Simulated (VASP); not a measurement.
**Run report: ZnSe, single-point calculation (part 1 of 2)**

- system: ZnSe (2 atoms in the cell)
- method: Kohn-Sham DFT of a periodic cell, LDA, spin-orbit coupling, VASP PAW LDA potentials, recommended, no spin polarisation (VASP 6.6.1)

The structure derives from an entry of the Crystallography Open Database. It belongs to a series of runs on one base structure; here: grid = ENCUT=280 k=5x5x5 EDIFF=1e-07 PREC=Accurate LASPH=True LREAL=False SIGMA=0.02.

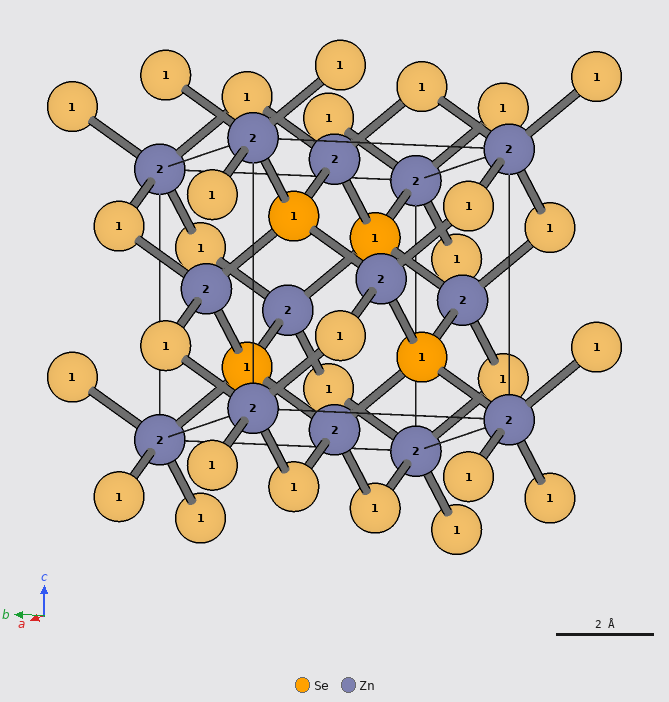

**Figure 1.** The structure as given in the input (ball-and-stick view of the cell 4 times as large as that of the calculation, set on its symmetry axes, seen at an oblique angle; neighbours outside the cell are drawn fainter; atoms are numbered from 1 in the order of the input). Near neighbours in the crystal (not all of them lie inside the picture): Se has 4 Zn at 2.45 Å; Zn has 4 Se at 2.45 Å.

### INCAR
```
  PREC = Accurate
  ENCUT = 280
  EDIFF = 1E-7
  ISMEAR = 0
  SIGMA = 0.02
  LREAL = False
  LASPH = True
  NELM = 100
  ALGO = Normal
  ISIF = 2
  LWAVE = False
  LCHARG = False
  MAGMOM = 0 0 0 0 0 0
  LORBIT = 11
  LSORBIT = True
  GGA_COMPAT = False
  NBANDS = 34
```

### KPOINTS
```
regular mesh
0
Gamma
  5 5 5
```

### POSCAR
```
ZnSe
1.0
    0.0000000000      2.8338000000      2.8338000000
    2.8338000000      0.0000000000      2.8338000000
    2.8338000000      2.8338000000      0.0000000000
Se Zn
1 1
Direct
    0.7500000000      0.7500000000      0.7500000000
    0.0000000000      0.0000000000      0.0000000000
```

Hardware: 1 thread of Intel Xeon (Sapphire Rapids), 256 GiB of memory available, shared host.

Command:
```bash
cat potpaw_LDA.64/Se/POTCAR potpaw_LDA.64/Zn/POTCAR > POTCAR
mpirun -np 1 vasp_ncl > vasp.out
```

### OSZICAR
```
N       E                     dE             d eps       ncg     rms          rms(c)
DAV:   1     0.932008769359E+02    0.93201E+02   -0.56111E+03   952   0.776E+02
DAV:   2     0.151863090964E+01   -0.91682E+02   -0.85434E+02   994   0.213E+02
DAV:   3    -0.751187166175E+01   -0.90305E+01   -0.89034E+01  1126   0.699E+01
DAV:   4    -0.766161930393E+01   -0.14975E+00   -0.14958E+00  1046   0.947E+00
DAV:   5    -0.766226914837E+01   -0.64984E-03   -0.64980E-03  1088   0.596E-01    0.479E+00
DAV:   6    -0.737548218417E+01    0.28679E+00   -0.40964E-01  1298   0.215E+01    0.356E+00
DAV:   7    -0.735333675426E+01    0.22145E-01   -0.19857E-01  1082   0.319E+00    0.152E+00
DAV:   8    -0.734943678208E+01    0.39000E-02   -0.32479E-03  1066   0.438E-01    0.526E-01
DAV:   9    -0.734876556566E+01    0.67122E-03   -0.45954E-04  1284   0.285E-01    0.229E-01
DAV:  10    -0.734875593571E+01    0.96300E-05   -0.99873E-05  1024   0.680E-02    0.493E-02
DAV:  11    -0.734876475682E+01   -0.88211E-05   -0.15270E-05  1152   0.637E-02    0.167E-02
DAV:  12    -0.734876236354E+01    0.23933E-05   -0.41605E-06  1302   0.438E-02    0.201E-03
DAV:  13    -0.734876243205E+01   -0.68514E-07   -0.10190E-06  1130   0.957E-03    0.146E-03
DAV:  14    -0.734876242261E+01    0.94401E-08   -0.15884E-07   988   0.517E-03
   1 F= -.73487624E+01 E0= -.73487624E+01  d E =-.179094E-23  mag=     0.0000    -0.0000     0.0000
```

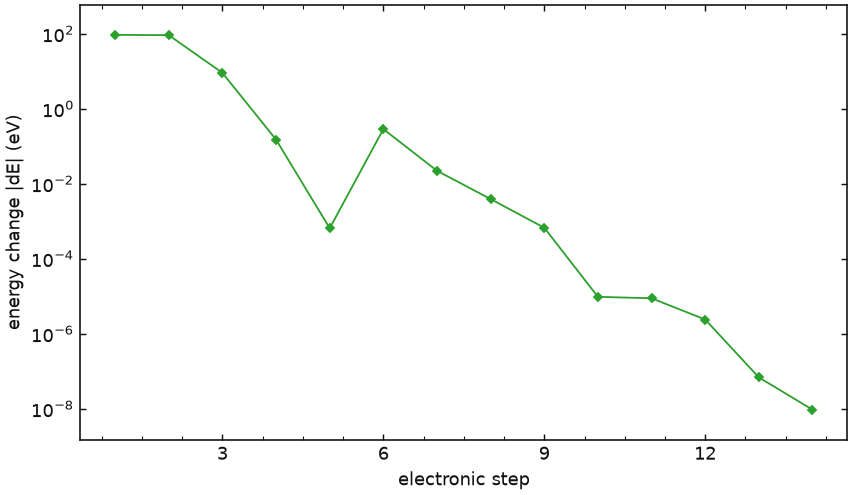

**Figure 2.** Convergence of the self-consistent field: energy change |dE| against the electronic step. It takes 14 electronic steps. The density is held fixed in the first few steps, and dE rises again when its update begins.

### Parts of OUTCAR
```
PREC = Accurate
   ENCUT = 280
   EDIFF = 1E-7
   ISMEAR = 0
   LREAL = False
   LASPH = True
   NELM = 100
   ISIF = 2
   LORBIT = 11
   LSORBIT = True

 Found     14 irreducible k-points:

 Following reciprocal coordinates:
            Coordinates               Weight
  0.000000  0.000000  0.000000      1.000000
  0.200000  0.000000  0.000000      4.000000
 -0.200000  0.000000  0.000000      4.000000
  0.400000  0.000000  0.000000      4.000000
 -0.400000  0.000000  0.000000      4.000000
  0.200000  0.200000  0.000000      6.000000
   k-points           NKPTS =     14   k-points in BZ     NKDIM =     14   number of bands    NBANDS=     34
   number of dos      NEDOS =    301   number of ions     NIONS =      2
   total plane-waves  NPLWV =  13824
   dimension x,y,z NGX =    24 NGY =   24 NGZ =   24
   dimension x,y,z NGXF=    48 NGYF=   48 NGZF=   48
   ions per type =               1   1
   NGX,Y,Z   is equivalent  to a cutoff of   9.96,  9.96,  9.96 a.u.
   NGXF,Y,Z  is equivalent  to a cutoff of  19.91, 19.91, 19.91 a.u.
 SYSTEM =  unknown system
   PREC   = accura    normal or accurate (medium, high low for compatibility)
   ISTART =      0    job   : 0-new  1-cont  2-samecut
   ICHARG =      2    charge: 1-file 2-atom 10-const
   ISPIN  =      1    spin polarized calculation?
   LNONCOLLINEAR =      T non collinear calculations
   LSORBIT =      T    spin-orbit coupling
   LASPH  =      T    aspherical Exc in radial PAW
   ENCUT  =  280.0 eV  20.58 Ry    4.54 a.u.   5.47  5.47  5.47*2*pi/ulx,y,z
   NELM   =    100;   NELMIN=  2; NELMDL= -5     # of ELM steps
   EDIFF  = 0.1E-06   stopping-criterion for ELM
   LREAL  =      F    real-space projection
   EDIFFG = 0.1E-05   stopping-criterion for IOM
   NSW    =      0    number of steps for IOM
   IBRION =     -1    ionic relax: 0-MD 1-quasi-New 2-CG
   NFREE  =      0    steps in history (QN), initial steepest desc. (CG)
   ISIF   =      2    stress and relaxation
   ISYM   =      2    0-nonsym 1-usesym 2-fastsym
   POTIM  = 0.5000    time-step for ionic-motion
   TEBEG  =    0.0;   TEEND  =   0.0 temperature during run
   PSTRESS=    0.0 pullay stress
   NELECT =      18.0000    total number of electrons
   NUPDOWN=      -1.0000    fix difference up-down
   EMIN   =  10.00;   EMAX   =-10.00  energy-range for DOS
   EFERMI =   0.00;   METHOD = LEGACY
   ISMEAR =     0;   SIGMA  =   0.02  broadening in eV -4-tet -1-fermi 0-gaus
   EFERMI_NEDOS =   21; number of points for ismear=-14 and -15
   IALGO  =     38    algorithm
   IMIX   =      4    mixing-type and parameters
     AMIX     =   0.40;   BMIX     =  1.00
     AMIX_MAG =   1.60;   BMIX_MAG =  1.00
  volume/ion in A,a.u.               =      22.76       153.57
  Fermi-wavevector in a.u.,A,eV,Ry     =   1.201673  2.270834 19.647073  1.444019
  Thomas-Fermi vector in A             =   2.337476
   LORBIT       =     11    0 simple, 1 ext, 2 COOP (PROOUT), +10 PAW based schemes
   GGA     = CA    functional components
   LHFCALC =     F    Hartree Fock is set to
   AEXX    =    0.0000 exact exchange contribution
   IVDW    =     0    specifies the selected vdW correction
   LEPSILON=     F    determine dielectric tensor
   LRPA    =     F    only Hartree local field effects (RPA)
 Gauss-broadening in eV      SIGMA  =   0.02
  energy-cutoff  :      280.00
  volume of cell :       45.51
 maximum number of plane-waves:      1062
 NGX is ok and might be reduce to    24
   NGX = 11   NGY = 11   NGZ = 11

 number of electron      17.9999993 magnetization       0.0000000      0.0000000      0.0000000

 number of electron      17.9999993 magnetization      -0.0000000     -0.0000000     -0.0000000

 number of electron      17.9999993 magnetization       0.0000000      0.0000000     -0.0000000

 Free energy of the ion-electron system (eV)
  ---------------------------------------------------
  ext. energy  EPLUGINS =         0.00000000
  ---------------------------------------------------
  free energy    TOTEN  =        -7.34876242 eV

  energy without entropy =       -7.34876242  energy(sigma->0) =       -7.34876242

 E-fermi :   1.7869     XC(G=0):  -9.6965     alpha+bet : -7.3451

 val. band max:        1.6511990334   @ k =   0.0000   0.0000   0.0000
 cond. band min:       2.5795079086   @ k =   0.0000   0.0000   0.0000
 fundamental gap:      0.9283088752
 Fermi energy:         1.7869336797

 k-point     1 :       0.0000    0.0000    0.0000
  band No.  band energies     occupation
      1     -11.7684      1.00000
      2     -11.7684      1.00000
      3      -5.2727      1.00000
      4      -5.2727      1.00000
      5      -5.2727      1.00000
      6      -5.2727      1.00000
      7      -5.0476      1.00000
      8      -5.0476      1.00000
      9      -4.7415      1.00000
     10      -4.7415      1.00000
     11      -4.7415      1.00000
     12      -4.7415      1.00000
     13       1.2595      1.00000
     14       1.2595      1.00000
     15       1.6512      1.00000
     16       1.6512      1.00000
     17       1.6512      1.00000
     18       1.6512      1.00000
     19       2.5795      0.00000
     20       2.5795      0.00000
     21       7.1087      0.00000
     22       7.1087      0.00000
     23       7.2592      0.00000
     24       7.2592      0.00000
     25       7.2592      0.00000
     26       7.2592      0.00000
     27      11.1508      0.00000
     28      11.1508      0.00000
     29      12.9951      0.00000
     30      12.9951      0.00000

 k-point     2 :       0.2000    0.0000    0.0000
  band No.  band energies     occupation
      1     -11.5219      1.00000
      2     -11.5219      1.00000
      3      -5.2698      1.00000
      4      -5.2364      1.00000
      5      -5.2314      1.00000
      6      -5.2314      1.00000
      7      -5.0128      1.00000
      8      -5.0128      1.00000
      9      -4.7544      1.00000
     10      -4.7544      1.00000
     11      -4.7457      1.00000
     12      -4.7054      1.00000
     13      -0.9280      1.00000
     14      -0.9280      1.00000
     15       1.0538      1.00000
     16       1.0538      1.00000
     17       1.2932      1.00000
     18       1.3056      1.00000
     19       4.0263      0.00000
     20       4.0263      0.00000
     21       7.4546      0.00000
     22       7.4546      0.00000
     23       7.6736      0.00000
     24       7.6736      0.00000
     25       7.7759      0.00000
     26       7.7789      0.00000
     27      11.8395      0.00000
     28      11.8395      0.00000
     29      11.8445      0.00000
     30      11.8506      0.00000

 k-point     3 :      -0.2000    0.0000    0.0000
  band No.  band energies     occupation
      1     -11.5219      1.00000
      2     -11.5219      1.00000
      3      -5.2698      1.00000
      4      -5.2364      1.00000
      5      -5.2314      1.00000
      6      -5.2314      1.00000
      7      -5.0128      1.00000
      8      -5.0128      1.00000
      9      -4.7544      1.00000
     10      -4.7544      1.00000
     11      -4.7457      1.00000
     12      -4.7054      1.00000
     13      -0.9280      1.00000
     14      -0.9280      1.00000
     15       1.0538      1.00000
     16       1.0538      1.00000
     17       1.2932      1.00000
     18       1.3056      1.00000
     19       4.0263      0.00000
     20       4.0263      0.00000
     21       7.4546      0.00000
     22       7.4546      0.00000
     23       7.6736      0.00000
     24       7.6736      0.00000
     25       7.7759      0.00000
     26       7.7789      0.00000
     27      11.8395      0.00000
     28      11.8395      0.00000
     29      11.8445      0.00000
     30      11.8506      0.00000
```
